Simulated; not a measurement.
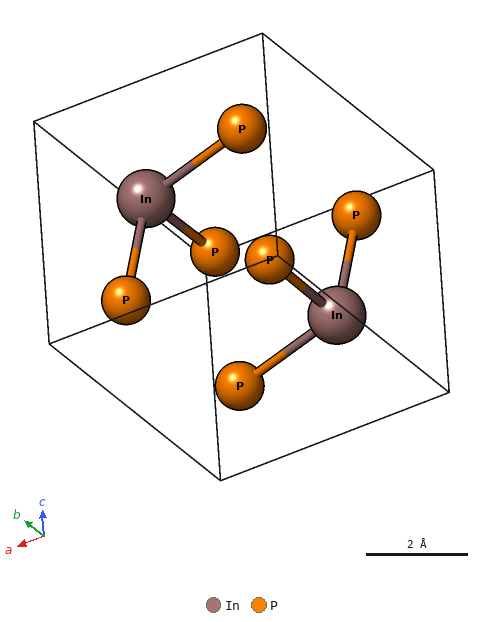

**Figure 1.** The structure as given in the input (ball-and-stick view of the cell of the calculation, seen at an oblique angle). An atom can appear more than once, as a periodic image. Near neighbours in the periodic cell (some may lie outside the picture): In has 6 P at 2.64 to 2.97 Å; P has 2 In at 2.64 to 2.97 Å and 2 P at 2.17 to 2.27 Å.

# Single-point calculation of InP₃

InP₃ (P1, 8 atoms in the cell), computed with DFT PBE, scalar-relativistic, plane waves, PAW, PAW set soft_1, no spin polarisation.

The structure derives from an entry of the Crystallography Open Database. Figures and captions count atoms from 1; the log counts them from 0 in places.

Input file
```yaml
crystal:
  lattice:
    - [3.7628805466, 2.1725000965, 3.3883776455]
    - [-3.7628805466, 2.1725000965, 3.3883776455]
    - [0.0, -4.345000193, 3.3883776455]
  atoms:
    - { symbol: In, position: [0.2572154223, 0.2873784845, 0.2722953724] }
    - { symbol: In, position: [0.7427845777, 0.7126215155, 0.7277046276] }
    - { symbol: P, position: [0.7945155663, 0.2343433622, 0.8034497491] }
    - { symbol: P, position: [0.801036453, 0.7949871737, 0.2431744461] }
    - { symbol: P, position: [0.2520036787, 0.8015083648, 0.7925739803] }
    - { symbol: P, position: [0.1975118182, 0.7656566378, 0.2045228664] }
    - { symbol: P, position: [0.7479963213, 0.2064642508, 0.1994534041] }
    - { symbol: P, position: [0.2069361625, 0.1970402108, 0.7568255539] }
basis:
  ecutwfc: 420
kpoints:
  mp_grid: { grid: [9, 9, 9] }
hamiltonian:
  xc: pbe
  pseudopotentials: { kind: paw, paw: { folder: soft_1 } }
scf:
  occupations: { method: gaussian, width: 0.15 }
output:
  forces: true
  stress: true
  eigenvalues: true
  write_density: true
  write_potential: true
  elf: true
  volumetric_format: npy
```

Command:
```bash
dft run input.yaml --threads 4 --pin off --max-ram 8192MiB --backend cpu --events-out ev --progress --plain --runs-dir out
```

What the program printed
```
Engine: dft, aarch64-unknown-linux-gnu
Pseudopotentials: kind: paw
Pseudopotential: In, paw, valence charge 13, recommended cutoff 420 eV (normal), [file]
Pseudopotential: P, paw, valence charge 5, recommended cutoff 420 eV (normal), [file]
Functional definition: PBE
  parameter kappa = 0.804
  parameter beta = 0.06672455060314922
  exchange = pbe_x(kappa = kappa, mu = beta*pi^2/3)
  correlation = pbe_c(beta = beta)
Crystal: 8 atoms, lattice volume = 166.197 Å³
Basis set: ecut = 420 eV, 3287 PW (Γ), exchange–correlation on 80×80×80 points (8 copies of the dense FFT grid, shifted against one another)
Bands: 36, of which v1, the nominal top of the filled ones, is band 28 counted from 1 (27 counted from 0)
Symmetry: 1 space group operations
Space group: P1 (ITA 1), of the structure as read, at distance tolerance 5.5e-5 Å
k-points: 365 of 729 (time reversal used)
Non-local potential: In, projectors of the file, l = 0: 2, l = 1: 2, l = 2: 2, l = 3: 1
Non-local potential: P, projectors of the file, l = 0: 2, l = 1: 2, l = 2: 1
PAW form: soft (Blöchl's): semilocal exchange-correlation on the pseudo side does not see the compensation charge
PAW one-centre angular grid: In, 590 points (default); XC on 64 Gauss nodes
PAW one-centre angular grid: P, 110 points (default); XC on 64 Gauss nodes
Initial density: superposition of atomic densities (chi_scale 0.1, normalization cell, long waves kept (reshape's long-wave potential 0.01 eV rms))
Initial wavefunctions: pseudopotential atomic-orbital guess
Functional: x = pbe(κ = 0.804, μ = 0.2195149727645171), c = pbe(β = 0.06672455060314922)
SCF iter   1: F=—  HF=-15730.750682 eV  |F-HF|=—  |Δ(HF+E_count)|=         —  Δρ=3.34e-2  dr2=1.35e0  ethr=3.10e-3  ⟨swp⟩=10.0  Hψ=75963  notcnv=0
preconditioner: auto → Kerker (q_TF=auto, 2.276 Å⁻¹)  [metal: Δε(μ)=0.007 eV  Ē_g=11.528 eV  σ=0.150 eV  W_gap=0.03  n_scr=26 (ndim 8)  ℏωp=21.6 eV  f_vac=0.000  D(μ)=1.03/eV (n_scr^D=0)]
SCF iter   2: F=—  HF=-15730.582979 eV  |F-HF|=—  |Δ(HF+E_count)|=   1.68e-1  Δρ=2.01e-2  dr2=5.22e-1  ethr=2.42e-3  ⟨swp⟩=1.1  Hψ=16111  notcnv=0  defer=21
SCF iter   3: F=—  HF=-15730.502405 eV  |F-HF|=—  |Δ(HF+E_count)|=   8.06e-2  Δρ=2.20e-3  dr2=1.01e-2  ethr=9.32e-4  ⟨swp⟩=2.5  Hψ=18550  notcnv=0  defer=27
SCF iter   4: F=—  HF=-15730.507095 eV  |F-HF|=—  |Δ(HF+E_count)|=   4.69e-3  Δρ=8.25e-4  dr2=1.81e-3  ethr=1.80e-5  ⟨swp⟩=2.9  Hψ=24029  notcnv=0  defer=27
SCF iter   5: F=—  HF=-15730.507932 eV  |F-HF|=—  |Δ(HF+E_count)|=   8.37e-4  Δρ=2.72e-4  dr2=2.73e-4  ethr=3.23e-6  ⟨swp⟩=2.1  Hψ=22337  notcnv=0  defer=27
SCF iter   6: F=—  HF=-15730.508009 eV  |F-HF|=—  |Δ(HF+E_count)|=   7.65e-5  Δρ=1.12e-4  dr2=4.61e-5  ethr=4.87e-7  ⟨swp⟩=2.0  Hψ=22588  notcnv=0  defer=27
SCF iter   7: F=—  HF=-15730.508024 eV  |F-HF|=—  |Δ(HF+E_count)|=   1.58e-5  Δρ=3.20e-5  dr2=4.88e-6  ethr=8.23e-8  ⟨swp⟩=3.0  Hψ=23824  notcnv=0  defer=781
SCF iter   8: F=—  HF=-15730.508025 eV  |F-HF|=—  |Δ(HF+E_count)|=   8.66e-7  Δρ=9.85e-6  dr2=3.36e-7  ethr=8.72e-9  ⟨swp⟩=2.2  Hψ=18802  notcnv=0  defer=781
SCF iter   9: F=-15730.508025 eV  HF=-15730.508025 eV  |F-HF|=8.79e-9  |Δ(HF+E_count)|=   1.30e-7  Δρ=2.99e-6  dr2=2.64e-8  ethr=1.79e-10  ⟨swp⟩=20.0  Hψ=118646  notcnv=0
SCF 1 converged in 9 iterations: F = -15730.508025 eV  dr2 = 2.64e-8
  greatest PAW one-centre occupation: 0.983 electrons in one spin orbital (limit 2), on the In atom at site 0 (counted from 0), in its partial waves of l = 2
SCF converged after 9 iterations
Free energy (F): -15730.508025 eV
Harris-Foulkes:  -15730.508025 eV  (|F-HF|=8.79e-9)
Internal energy: -15730.493263 eV  (E = F + TS)
E sigma→0 (E₀):  -15730.500644 eV
Entropy (-TS):   -0.014762 eV (-1.845 meV/atom)
Fermi energy:    7.843055 eV
--- Per-component energies (eV) ---
  E_band       = -43.010743
  E_kinetic    = 844.256156
  E_local      = -2790.437640  (includes V_loc(G=0)·N_el)
  E_nonlocal   = 849.601351
  E_hartree    = 1098.168076
  E_xc         = -720.626008
  E_vxc        = -541.605855  (∫ρ·V_xc dr)
  E_paw        = -11768.244049  (= ΣΔE_a)
  E_vpaw       = -601.161994  (= ΣTr[D̂ρ^β])
  E_aug_tail   = 0.000297  (compensation charges beyond the density's cutoff)
  E_ewald      = -3243.211446
  E_smearing   = -0.014762  (= −TS)
  E_closure    = 0.000000  (closes the sum)
  Σ components = -15730.508025   (vs F -15730.508025, Δ=0.00e0)
--- Forces (eV/Å), atoms counted from 1 ---
  atom   1  In     0.24261778    -0.02685822    -0.02308963
  atom   2  In    -0.23926838     0.01732676     0.02297527
  atom   3  P      0.21227402     0.46171461    -0.03975460
  atom   4  P     -0.50945139    -0.03272304    -0.04710317
  atom   5  P      0.26494967    -0.45123852    -0.06682775
  atom   6  P      0.29385968     0.42477660     0.04335681
  atom   7  P      0.25494207    -0.43660100     0.06574167
  atom   8  P     -0.51992335     0.04360202     0.04470110
  max |Σ_I F_I| component: 7.88e-7 eV/Å
--- Stress (GPa, compression-positive) ---
        0.255717      -0.614594      -0.352449
       -0.614594       0.149029       0.046971
       -0.352449       0.046971       0.151903
  P = ⅓ Tr σ = 0.1855 GPa (1.855 kbar)
--- Band table (eV; the first three rows and the last of 365) ---
  k-point 0: bands = ["-6.6152", "-6.5875", "-6.5064", "-6.4880", "-6.4273", "-6.4159", "-6.4074", "-6.3978", "-6.3849", "-6.3777", "-6.1346", "-3.6074", "-3.5667", "-0.4413", "-0.3857", "0.1734", "1.4267", "2.9867", "2.9987", "3.5803", "4.5885", "4.6430", "4.7396", "5.7488", "5.7986", "5.8275", "7.1398", "7.1725", "7.3164", "7.6207", "10.0820", "10.1452", "10.3268", "11.3213", "12.3532", "12.3857"]
  k-point 1: bands = ["-6.6142", "-6.5871", "-6.5073", "-6.4863", "-6.4278", "-6.4197", "-6.4071", "-6.3976", "-6.3861", "-6.3790", "-6.0866", "-3.6758", "-3.5684", "-0.5447", "-0.4482", "0.2817", "1.5542", "2.8874", "3.0421", "3.6328", "4.5329", "4.6526", "4.8236", "5.3122", "5.7124", "6.3122", "6.6464", "7.0814", "7.4285", "8.2351", "10.1717", "10.3312", "10.4755", "11.4403", "12.1053", "12.4777"]
  k-point 2: bands = ["-6.6122", "-6.5832", "-6.5100", "-6.4835", "-6.4302", "-6.4251", "-6.4061", "-6.3971", "-6.3884", "-6.3813", "-5.9587", "-3.8922", "-3.5389", "-0.7094", "-0.5569", "0.3948", "1.8837", "2.7830", "3.1801", "3.6179", "4.2437", "4.4901", "5.1784", "5.3002", "5.6567", "5.7740", "6.7718", "6.8953", "7.8454", "9.0824", "10.3128", "10.7831", "10.9113", "11.4185", "11.8057", "12.6299"]
  k-point 364: bands = ["-6.5935", "-6.5728", "-6.5164", "-6.4831", "-6.4387", "-6.4267", "-6.4057", "-6.3950", "-6.3904", "-6.3861", "-5.5851", "-4.3639", "-3.5220", "-0.9808", "-0.8422", "0.3473", "2.7304", "2.9783", "3.0705", "3.5023", "3.6861", "4.1802", "4.8656", "5.5518", "5.9365", "6.5315", "6.6930", "7.0032", "8.4970", "9.9954", "10.6258", "10.9225", "11.1282", "11.4642", "12.6153", "12.6369"]
```

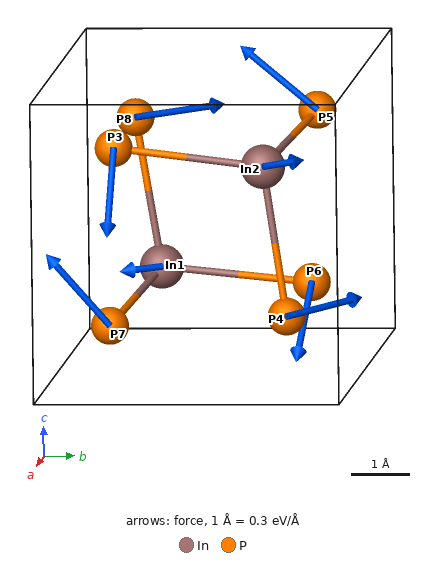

**Figure 2.** Forces on the atoms as blue arrows (ball-and-stick view of the cell of the calculation, seen slightly off an axis; atoms are numbered from 1 in the order of the input). The largest act on P5 (0.53 eV/Å); P6, P8 (0.52 eV/Å); P3, P4, P7 (0.51 eV/Å); In1 (0.25 eV/Å), among others. The geometry is not a stationary point of this energy.

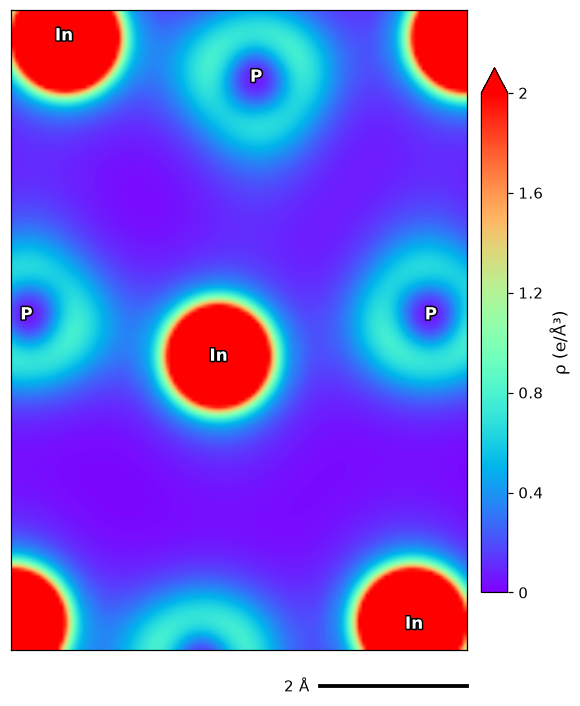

**Figure 3.** Valence pseudo-density on the (011̄) plane of the conventional cell. The section cuts through In and P sites. In–P (2.68 Å): ρ at the midpoint is about 0.37 e/Å³. In–P (2.95 Å): ρ at the midpoint is about 0.22 e/Å³. Away from the nuclei the density in this plane falls to 0.02 e/Å³ at its lowest. The fields are those of the smooth PAW valence density.

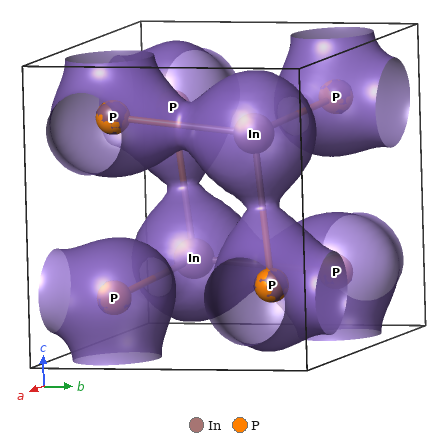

**Figure 4.** Isosurface of the valence pseudo-density at 0.3 e/Å³ (purple), seen slightly off an axis. Sticks mark near contacts. The outline is the cell set on symmetry axes. At this value the density is joined into sheets; it holds about 75 % of the electrons treated as valence (semicore included). On the grid the lowest density along these lines, outside the cores, is 0.81 e/Å³ (P–P, 2.17 Å), 0.39 e/Å³ (In–P, 2.64 Å), 0.7 e/Å³ (P–P, 2.27 Å) and 0.36 e/Å³ (In–P, 2.68 Å).

Summary

```csv
quantity,value
outcome,converged
space group (tolerance 0.01 Å),P1 (1)
electrons treated,56
free energy,−15730.5080 eV
Fermi energy,7.843 eV
gap on the k-point mesh,none (metallic)
pressure,0.19 GPa
largest force (length of the vector),0.528 eV/Å
hardware,"4 threads of Arm Neoverse V1, 24 GiB of memory available, shared host"
wall time,1.7 min (CPU time 6.7 min)
peak memory,1.5 GiB
```
